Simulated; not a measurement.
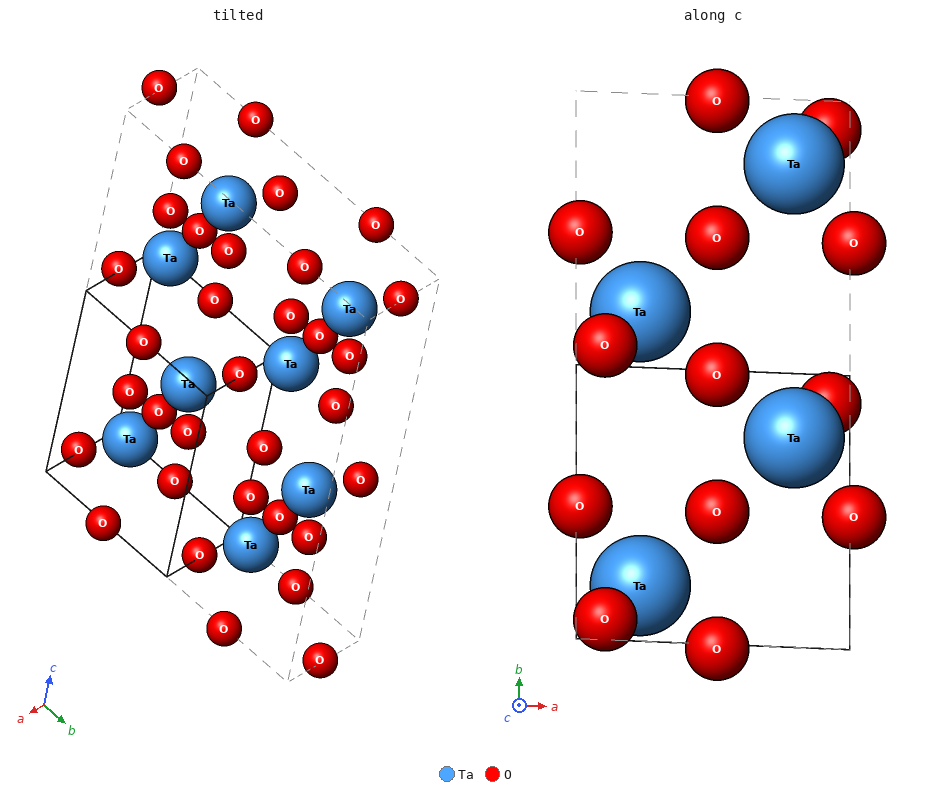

The crystal in a spheres-only representation, seen slightly off an axis and along the c axis. A 1×2×2 array of cells is drawn; the simulation cell has the solid edges.

The program read this input:
```yaml
crystal:
  lattice:
    - [4.2904182222, -3.3445622949, 0.0837631556]
    - [4.2904182222, 3.3445622949, 0.0837631556]
    - [-3.9696327118, 0.0, 4.3097093906]
  atoms:
    - { symbol: Ta, position: [0.2345527853, 0.2034105498, 0.1193630595] }
    - { symbol: Ta, position: [0.7965894502, 0.7654472147, 0.8806369405] }
    - { symbol: O, position: [0.5155708707, 0.4844291293, 0.5] }
    - { symbol: O, position: [0.5155715604, 0.9844299729, 1.0000000989] }
    - { symbol: O, position: [0.9249134509, 0.8937701445, 0.7225117381] }
    - { symbol: O, position: [0.1062298555, 0.0750865491, 0.2774882619] }
    - { symbol: O, position: [0.0155700271, 0.4844284396, -9.89e-08] }
kpoints:
  mp_grid: { grid: [4, 4, 4] }
hamiltonian:
  xc: pbesol
scf:
  occupations: { method: fixed }
phonons:
  method: dfpt
  dielectric: true
  qpoints: [[0, 0, 0]]
  rigid_motions: translations
```
Run as:
```sh
dft run input.yaml --threads 4 --pin off --max-ram 6451MiB --backend cpu --events-out ev --progress --plain --runs-dir out
```

Electronic-structure method: DFT, PBEsol, plane waves, PAW. Parameters: E_cut = 420 eV, k-mesh 4×4×4, no spin polarisation.

Question: Is it conducting or gapped at this level?

Answer: An insulator at this level, with a gap of 3.23 eV, indirect; the smallest direct gap is 3.39 eV.

Question: What is the mean of the ε∞ tensor's diagonal?

Answer: ε∞ averages 3.7.

The cell started as a structure listed in the Materials Project. Earlier steps of the study, as a rule a relaxation of our own, may have changed the cell and positions, so they can lie some per cent off the listed ones. A calculation with the program used it as input.

Time and hardware: the PBEsol phonon run behind this took 52 s on 4 threads of Intel Xeon 6975P-C (Granite Rapids), with a peak memory of 1.2 GiB. The host was shared, so the time is rough. The program was a development build.
